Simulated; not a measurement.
# Preparing GaP (F-43m) as a host crystal

Before any defect goes in: GaP (F-43m) at rest, and how it screens a charge.

Calculated with an electronic-structure code; plane-wave PAW DFT, r2SCAN; relaxation of the host's cell and atoms; PAW set soft_1, in the first sound run; inputs show where later runs differ.

### Step 1. The starting structure

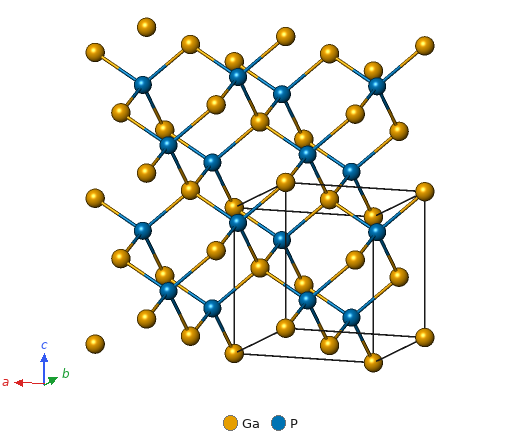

Start, viewed from a free direction; gallium orange, phosphorus blue. 2×1×2 cells are drawn. This picture shows the conventional cell, with its axes. Bonds to atoms that aren't drawn are left out. Some periodic images of atoms are drawn too.

### Step 2. Host cell relaxation

Cell and atoms are relaxed together, until forces and stress fall under their thresholds.

Contents of cell/input.yaml:

```yaml
crystal:
  lattice:
    - [0.0, 2.7258125, 2.7258125]
    - [2.7258125, 0.0, 2.7258125]
    - [2.7258125, 2.7258125, 0.0]
  atoms:
    - { symbol: Ga, position: [0.0, 0.0, 0.0] }
    - { symbol: P, position: [0.75, 0.75, 0.75] }
basis:
  ecutwfc: 500
  xc_grid: 2
hamiltonian:
  xc: r2scan
  pseudopotentials: { kind: paw, paw: { folder: soft_1 } }
kpoints:
  mp_grid: { grid: [9, 9, 9] }
scf:
  occupations: { method: fixed }
  max_iter: 100
relax:
  f_tol: 0.005
  max_steps: 60
  cell: {}
output:
  forces: true
  stress: true
checkpoint:
  write: "../cell.run"
  compress: false
  write_wavefunctions: false
  write_every: 100000
```

Launch:

```bash
$ dft run input.yaml --threads 32 --pin off --max-ram 84787MiB --backend cuda --events-out ev --progress --plain --runs-dir out --max-vram 78GiB
```

Numbers of over 12 decimals in the logs are rounded to 6 here.

What it wrote:

```text
[... repeated set-up lines and file paths are left out, and long positions are rounded to six places ...]
Engine: dft, aarch64-unknown-linux-gnu
Pseudopotentials: kind: paw
Pseudopotential: Ga, paw, valence charge 13, recommended cutoff 500 eV (meta_gga), soft_1/Ga.paw
Pseudopotential: P, paw, valence charge 5, recommended cutoff 500 eV (meta_gga), soft_1/P.paw
Functional definition: r2SCAN
  parameter k0 = 0.174
  parameter k1 = 0.065
  parameter a1 = 4.9479
  exchange = r2scan_x(k0 = k0, k1 = k1, a1 = a1)
  correlation = r2scan_c
device memory: the entry about to start is reckoned to put 1.1 GiB on a device that reports 179.5 GiB free (of which the cap on the GPU budget leaves the run 78.0 GiB)
GPU FFT provider: cuFFT
GPU libraries: cuBLAS 13.8.1, cuFFT 12.4.0, cuSOLVER 12.3.2
GPU matrix products: emulated (plane waves: as basis.precision tells), large ones in fixed point in workspaces of 1.00 GiB
Crystal: 2 atoms, lattice volume = 40.506 Å³
Basis set: ecut = 500 eV, 965 PW (Γ), exchange–correlation on 60×60×60 points (8 copies of the dense FFT grid, shifted against one another)
Bands: 13, of which v1, the nominal top of the filled ones, is band 9 counted from 1 (8 counted from 0)
Symmetry: 24 space group operations
Space group: F-43m (ITA 216), of the structure as read, at distance tolerance 3.4e-5 Å
k-points: 35 of 729 (time reversal used)
Non-local potential: Ga, projectors of the file, l = 0: 2, l = 1: 2, l = 2: 3, l = 3: 1
Non-local potential: P, projectors of the file, l = 0: 2, l = 1: 2, l = 2: 1
PAW form: soft (Blöchl's): semilocal exchange-correlation on the pseudo side does not see the compensation charge
PAW frozen core: Ga, regenerated for the run's functional (the file was generated under x = pbe(κ = 0.804, μ = 0.219515), c = pbe(β = 0.066725))
PAW frozen core: P, regenerated for the run's functional (the file was generated under x = pbe(κ = 0.804, μ = 0.219515), c = pbe(β = 0.066725))
PAW one-centre angular grid: Ga, 590 points (default); XC on 160 Gauss nodes
PAW one-centre angular grid: P, 302 points (default); XC on 160 Gauss nodes
Initial density: superposition of atomic densities (chi_scale 0.1, normalization cell, long waves kept (reshape's long-wave potential 0.00 eV rms))
Initial wavefunctions: pseudopotential atomic-orbital guess
GPU buffer pool allocated for 27000 grid points (all kernels)
GPU transforms: local potential and band sums: pruned to the plane-wave sphere, on 30×30×30
Functional: x = r2scan, c = r2scan; τ floored in thin density (d = 2e-4 eV/Å³)
SCF iter   1: F=—  HF=-4550.487017 eV  |Δ(HF+E_count)|=         —  Δρ=5.00e-2  dr2=6.68e-1  dr2_τ=1.70e-2  Hψ=2442
preconditioner: auto → none  [insulator: Δε(μ)=2.106 eV  Ē_g=16.230 eV  n_scr=14 (ndim 8)  ℏωp=24.8 eV  f_vac=0.000  ε∞_Penn≈3.3]
SCF iter   2: F=—  HF=-4550.468017 eV  |Δ(HF+E_count)|=   1.90e-2  Δρ=2.32e-2  dr2=1.07e-1  dr2_τ=8.48e-4  Hψ=844
SCF iter   3: F=—  HF=-4550.491845 eV  |Δ(HF+E_count)|=   2.38e-2  Δρ=5.32e-3  dr2=8.04e-3  dr2_τ=4.21e-4  Hψ=537
SCF iter   4: F=—  HF=-4550.491161 eV  |Δ(HF+E_count)|=   6.84e-4  Δρ=8.18e-4  dr2=1.40e-4  dr2_τ=1.82e-6  Hψ=659
SCF iter   5: F=—  HF=-4550.491098 eV  |Δ(HF+E_count)|=   6.26e-5  Δρ=1.88e-4  dr2=1.48e-5  dr2_τ=2.49e-7  Hψ=846
SCF iter   6: F=—  HF=-4550.491118 eV  |Δ(HF+E_count)|=   2.00e-5  Δρ=7.10e-5  dr2=2.52e-6  dr2_τ=1.21e-8  Hψ=763
SCF iter   7: F=-4550.491117 eV  HF=-4550.491117 eV  |Δ(HF+E_count)|=   8.38e-7  Δρ=1.23e-5  dr2=9.19e-8  dr2_τ=3.05e-10  Hψ=2129
SCF 1 converged in 7 iterations: F = -4550.491117 eV  dr2 = 9.19e-8
  greatest PAW one-centre occupation: 0.993 electrons in one spin orbital (limit 2), on the Ga atom at site 0 (counted from 0), in its partial waves of l = 2
relax step   1: F+E_penalty+E_count = -4550.49111727 eV  Δ(F+E_penalty+E_count) = +0.000e0 eV  max|allowed force component| = 1.295e-16 eV/Å  Δτ_max = 0.0000 Å  P = +0.006 GPa  Ω = 40.506 Å³  (7 SCF iters, dr2 threshold 1.00e-7 eV, accepted)
Initial density: handed on by an earlier stage of this run
Initial wavefunctions: pseudopotential atomic-orbital guess (no wavefunctions were taken with the density)
iter 1 solved again at ethr=1.41e-6 eV; its pass at ethr=3.10e-3 eV (dr2=2.55e-4 eV) is discarded
SCF iter   1: F=—  HF=-4550.491092 eV  |Δ(HF+E_count)|=         —  Δρ=1.19e-5  dr2=7.43e-8  dr2_τ=3.16e-10  Hψ=3638
eigensolver tolerance schedule: the retry pair's looser diagonalisation over-reported the residual by 3426.52 of it (diagonalisation noise at an unbounded share of the residual, at the tolerance the schedule requests for it); [...]
SCF iter   2: F=—  HF=-4550.491117 eV  |Δ(HF+E_count)|=   2.52e-5  Δρ=8.08e-6  dr2=9.52e-9  dr2_τ=3.52e-10  Hψ=1081
SCF iter   3: F=—  HF=-4550.491117 eV  |Δ(HF+E_count)|=  5.09e-11  Δρ=3.35e-6  dr2=1.77e-9  dr2_τ=4.58e-11  Hψ=649
SCF iter   4: F=—  HF=-4550.491117 eV  |Δ(HF+E_count)|=   2.26e-9  Δρ=1.16e-6  dr2=2.18e-10  dr2_τ=2.80e-12  Hψ=774
SCF iter   5: F=-4550.491117 eV  HF=-4550.491117 eV  |Δ(HF+E_count)|=  8.73e-11  Δρ=1.70e-7  dr2=4.49e-12  dr2_τ=9.94e-14  Hψ=3588
SCF 2 converged in 5 iterations: F = -4550.491117 eV  dr2 = 4.49e-12
relax step   2: F+E_penalty+E_count = -4550.49111736 eV  Δ(F+E_penalty+E_count) = -8.316e-8 eV  max|allowed force component| = 1.295e-16 eV/Å  Δτ_max = 0.0000 Å  P = +0.006 GPa  Ω = 40.506 Å³  stress off target by 6.22e-3 GPa  SCF on the basis re-selected at this cell (its energy is not comparable with the rows above)  (5 SCF iters)
basis re-selected at this cell: Δ(F+E_penalty+E_count) = -8.316e-8 eV, ΔP = +0.000 GPa vs the last step (what re-selecting the basis moved, of the pressure what is left beyond the Pulay correction that the steps carried, after the strain that the cell walked [...]
SCF converged after 5 iterations
Free energy (F): -4550.491117 eV
Harris-Foulkes:  -4550.491117 eV  (|F-HF|=1.82e-12)
Internal energy: -4550.491117 eV  (E = F + TS)
E sigma→0 (E₀):  -4550.491117 eV
Fermi energy:    6.875439 eV
--- Per-component energies (eV) ---
  E_band       = -67.879847
  E_kinetic    = 180.066707
  E_local      = -1678.140361  (includes V_loc(G=0)·N_el)
  E_nonlocal   = -59.009173
  E_hartree    = 1018.548268
  E_xc         = -125.718703
  E_vxc        = -123.117283  (∫ρ·V_xc dr)
  E_paw        = -2573.119914  (= ΣΔE_a)
  E_vpaw       = -430.670609  (= ΣTr[D̂ρ^β])
  E_aug_tail   = 0.000030  (compensation charges beyond the density's cutoff)
  E_vtau       = 5.894370  (kinetic-family band-sum trace: ∫τ·v_τ [+ j·A + Jᵃ·Aᵃ] dr)
  E_ewald      = -1312.374066
  E_core_change = -0.743908  (= ΣΔE_core)
  E_smearing   = -0.000000  (= −TS)
  E_closure    = -0.000000  (closes the sum)
  Σ components = -4550.491117   (vs F -4550.491117, Δ=0.00e0)
--- Forces (eV/Å), atoms counted from 1 ---
  atom   1  Ga     0.00000000    -0.00000000    -0.00000000
  atom   2  P      0.00000000     0.00000000     0.00000000
  max |Σ_I F_I| component: 3.33e-16 eV/Å
--- Stress (GPa, compression-positive) ---
        0.006220       0.000000      -0.000000
        0.000000       0.006220       0.000000
       -0.000000       0.000000       0.006220
  P = ⅓ Tr σ = 0.0062 GPa (0.062 kbar)
--- Band table (eV; the first three rows and the last of 35) ---
  k-point 0: bands = ["-8.0976", "-8.0976", "-8.0976", "-7.9858", [... 5 left out ...] "9.2367", "11.0498", "11.0498", "11.0498"]
  k-point 1: bands = ["-8.1109", "-8.0936", "-8.0936", "-7.9859", [... 5 left out ...] "9.7575", "11.3487", "11.3487", "11.5605"]
  [... further k-points left out ...]
--- Relaxed structure (1 steps of the walk, 1 accepted, 1 SCFs on fresh bases) ---
  F+E_penalty+E_count = -4550.49111736 eV   max|allowed force component| = 1.295e-16 eV/Å   (the final SCF, on the basis selected at the relaxed cell)
  cell:  # Å, volume = 40.5059 Å³
    - [0.0, 2.7258125, 2.7258125]
    - [2.7258125, 0.0, 2.7258125]
    - [2.7258125, 2.7258125, 0.0]
  atoms:
    - { symbol: Ga, position: [0.0, 0.0, 0.0] }
    - { symbol: P, position: [0.75, 0.75, 0.75] }
```

Elapsed: 1.4 s, on 1 × NVIDIA GB200 with 32 threads of Arm Neoverse V2, shared host; peak memory 1 GiB.

Little changed from the start: no atom moved by 0.005 Å and no cell edge by 0.1 %.

This step gave:

| Property | Result |
| --- | --- |
| pressure | 0.006220 GPa |

### Step 3. Dielectric tensors of the host

The response to a uniform electric field gives the electronic dielectric tensor.

This step: plane-wave PAW DFPT, PBEsol; dielectric tensors, Born charges and zone-centre modes of the host; PAW set soft_1.

Contents of eps/input.yaml:

```yaml
crystal:
  lattice:
    - [0.0, 2.7258125, 2.7258125]
    - [2.7258125, 0.0, 2.7258125]
    - [2.7258125, 2.7258125, 0.0]
  atoms:
    - { symbol: Ga, position: [0.0, 0.0, 0.0] }
    - { symbol: P, position: [0.75, 0.75, 0.75] }
basis:
  ecutwfc: 420
hamiltonian:
  xc: pbesol
  pseudopotentials: { kind: paw, paw: { folder: soft_1 }, xc_functional: pbe }
kpoints:
  mp_grid: { grid: [8, 8, 8] }
scf:
  occupations: { method: fixed }
  max_iter: 100
phonons:
  method: dfpt
  dielectric: true
  rigid_motions: translations
```

What it wrote:

```text
[...]
GPU FFT provider: cuFFT
GPU libraries: cuBLAS 13.8.1, cuFFT 12.4.0, cuSOLVER 12.3.2
[...]
Crystal: 2 atoms, lattice volume = 40.506 Å³
Basis set: ecut = 420 eV, 749 PW (Γ), exchange–correlation on 54×54×54 points (8 copies of the dense FFT grid, shifted against one another)
Bands: 13, of which v1, the nominal top of the filled ones, is band 9 counted from 1 (8 counted from 0)
Symmetry: 24 space group operations
k-points: 95 of 512 (irreducible under 4 space group operations, time reversal used)
[...]
GPU buffer pool allocated for 19683 grid points (all kernels)
[...]
SCF iter   1: F=—  HF=-4484.212438 eV  |Δ(HF+E_count)|=         —  Δρ=4.46e-2  dr2=6.19e-1  Hψ=6684
[...]
SCF iter   8: F=-4484.058270 eV  HF=-4484.058270 eV  |Δ(HF+E_count)|=   2.79e-9  Δρ=2.56e-7  dr2=1.70e-11  Hψ=11144
SCF 1 converged in 8 iterations: F = -4484.058270 eV  dr2 = 1.70e-11
[...]
the response reads at least the filled bands of the reference SCF and the lowest empty band at each k-point, and that SCF's band table does not vouch for those bands. The notice of the band table in this run's record says why
DFPT response loops at Γ: preconditioner auto → none (the input reference at scf.mixing.eps_inf says where Resta's filter doesn't serve); β = 0.50; Broyden in place of MSR1
── the response to a field inside a basis, on 10×10×10 k-points: an SCF that follows is theirs, and a resumed run solves both again ──
Bands: 10, of which v1, the nominal top of the filled ones, is band 9 counted from 1 (8 counted from 0)
k-points: 110
[...]
Eigensolver: Dense (110 Hₖ)
SCF iter   1: F=—  HF=-4484.060196 eV  |Δ(HF+E_count)|=         —  Δρ=1.60e-4  dr2=9.31e-6
[...]
SCF iter   4: F=-4484.060193 eV  HF=-4484.060193 eV  |Δ(HF+E_count)|=   6.38e-8  Δρ=7.84e-6  dr2=2.19e-8
SCF 1 converged in 4 iterations: F = -4484.060193 eV  dr2 = 2.19e-8
[...]
WARN: field response: ε∞ stands inside a basis, on 10×10×10 points; [...]
SCF converged after 8 iterations
Free energy (F): -4484.058270 eV
[...]
Internal energy: -4484.058270 eV  (E = F + TS)
E sigma→0 (E₀):  -4484.058270 eV
Fermi energy:    6.973867 eV
[...]
--- Band table (eV; the first three rows and the last of 95) ---
[...]
[... further k-points left out ...]
--- Phonons (Γ-DFPT): 2 representative perturbations + reference, on 95 of 512 k-points (Σ response iterations 12) ---
  k mesh reduced under 4 symmetry operations, with k and −k counted as one. Each operation leaves every solved perturbation unchanged. A smaller set is not considered because the run solves the response to a homogeneous field
  ASR residual: 2.452e-4 → 0.000e0 eV/Å²; symmetrization residual: 9.352e-7 eV/Å²
  ASR residual per site (eV/Å²): 2.45e-4 9.22e-5
  Γ frequencies (cm⁻¹): 0.00 0.00 0.00 354.06 354.06 354.06
  ε∞ (high-frequency dielectric tensor):
       10.681431     0.000000    -0.000000
        0.000000    10.681431     0.000000
       -0.000000     0.000000    10.681431
  ε⁰ (static dielectric tensor: ions relaxed, cell fixed):
       12.715333     0.000000     0.000000
        0.000000    12.715333     0.000000
        0.000000     0.000000    12.715333
  ε⁰ − ε∞ (ionic part):
        2.033902    -0.000000     0.000000
       -0.000000     2.033902    -0.000000
        0.000000    -0.000000     2.033902
  softest optical mode at Γ: 354.06 cm⁻¹; the repairs (sum rule, projections) moved no ω² at Γ by more than (1.00 cm⁻¹)²
  Born effective charges Z* (e; rows j = field, columns β = displacement):
    site 0:
         2.12159   -0.00000    0.00000
         0.00000    2.12159    0.00000
         0.00000    0.00000    2.12159
    site 1:
        -2.12159    0.00000   -0.00000
        -0.00000   -2.12159   -0.00000
        -0.00000   -0.00000   -2.12159
  Z* charge neutrality: 1.565e-4 e pre-enforcement
  solved inside a basis spanned on kpoints, on 10×10×10 k-points transformed towards the longest dipole: ε∞ is read to err by 2.9e-2, Z* by 1.4e-2 e (field_mesh: kpoints solves on kpoints); Z* is corrected for what the basis lacks
  optical modes at Γ without the LO–TO term, one row a degenerate level:
      ω (cm⁻¹)  modes    IR ((D/Å)²/amu)
        354.06      3            14.5262
  optical modes at Γ + LO–TO along q̂ = [1.0000, 0.0000, 0.0000]:
      ω (cm⁻¹)  modes    IR ((D/Å)²/amu)
        354.06      2             9.6842
        386.30      1             4.8421
  optical modes at Γ + LO–TO along q̂ = [0.0000, 1.0000, 0.0000]:
      ω (cm⁻¹)  modes    IR ((D/Å)²/amu)
        354.06      2             9.6842
        386.30      1             4.8421
  optical modes at Γ + LO–TO along q̂ = [0.0000, 0.0000, 1.0000]:
      ω (cm⁻¹)  modes    IR ((D/Å)²/amu)
        354.06      2             9.6842
        386.30      1             4.8421
```

Wall time 6.1 s (1 × NVIDIA GB200 with 32 threads); peak memory 1.3 GiB; 51 s of CPU time.

Electronic dielectric tensor:

```
10.68  0.00  0.00
 0.00 10.68  0.00
 0.00  0.00 10.68
```

Static dielectric tensor:

```
12.72  0.00  0.00
 0.00 12.72  0.00
 0.00  0.00 12.72
```

The electronic dielectric tensor is isotropic, 10.68. The static dielectric tensor is isotropic, 12.72.

### Step 4. Host on a dense mesh

This step: plane-wave PAW DFT, r2SCAN; single point of the defect-free host, a test of the k-point sampling; PAW set soft_1.

Contents of dense/input.yaml:

```yaml
crystal:
  lattice:
    - [0.0, 2.7258125, 2.7258125]
    - [2.7258125, 0.0, 2.7258125]
    - [2.7258125, 2.7258125, 0.0]
  atoms:
    - { symbol: Ga, position: [0.0, 0.0, 0.0] }
    - { symbol: P, position: [0.75, 0.75, 0.75] }
basis:
  ecutwfc: 500
  xc_grid: 2
hamiltonian:
  xc: r2scan
  pseudopotentials: { kind: paw, paw: { folder: soft_1 } }
kpoints:
  mp_grid: { grid: [9, 9, 9] }
scf:
  occupations: { method: fermi_dirac, width: 0.01 }
  max_iter: 100
  lower_state_search: "off"
checkpoint:
  write: "../dense.run"
  compress: false
  write_wavefunctions: false
  write_every: 100000
```

What it wrote:

```text
[...]
GPU FFT provider: cuFFT
GPU libraries: cuBLAS 13.8.1, cuFFT 12.4.0, cuSOLVER 12.3.2
[...]
Crystal: 2 atoms, lattice volume = 40.506 Å³
Basis set: ecut = 500 eV, 965 PW (Γ), exchange–correlation on 60×60×60 points (8 copies of the dense FFT grid, shifted against one another)
Bands: 13, of which v1, the nominal top of the filled ones, is band 9 counted from 1 (8 counted from 0)
Symmetry: 24 space group operations
[...]
k-points: 35 of 729 (time reversal used)
[...]
GPU buffer pool allocated for 27000 grid points (all kernels)
[...]
SCF iter   1: F=-4550.404312 eV  HF=-4550.486929 eV  |Δ(HF+E_count)|=         —  Δρ=5.00e-2  dr2=6.68e-1  dr2_τ=1.70e-2  Hψ=3359
[...]
SCF iter   8: F=-4550.491117 eV  HF=-4550.491117 eV  |Δ(HF+E_count)|=   4.21e-8  Δρ=1.35e-6  dr2=1.19e-9  dr2_τ=5.69e-12  Hψ=1060
SCF 1 converged in 8 iterations: F = -4550.491117 eV  dr2 = 1.19e-9
[...]
SCF converged after 8 iterations
Free energy (F): -4550.491117 eV
[...]
Internal energy: -4550.491117 eV  (E = F + TS)
E sigma→0 (E₀):  -4550.491117 eV
Fermi energy:    7.798732 eV
[...]
```

The job ended after 1.1 s (1 × NVIDIA GB200 with 32 threads; peak memory 1.1 GiB).

(Continued in part 2 of 2.)

[Logs are printed without paths, hosts, clocks, repeated set-up lines and the standing remarks that a program may print on its own settings, such as how far it seeks lower states.]

[Hosts, paths, dates, database ids (printed as entryN), source tags and the programs' standing remarks are cut or masked in the printed files.]

[Runs of the host that timed out are not shown.]

[For some hosts the program warned that the k-mesh of the response run may be too coarse for force constants and the static dielectric constant; such warnings are not always shown.]
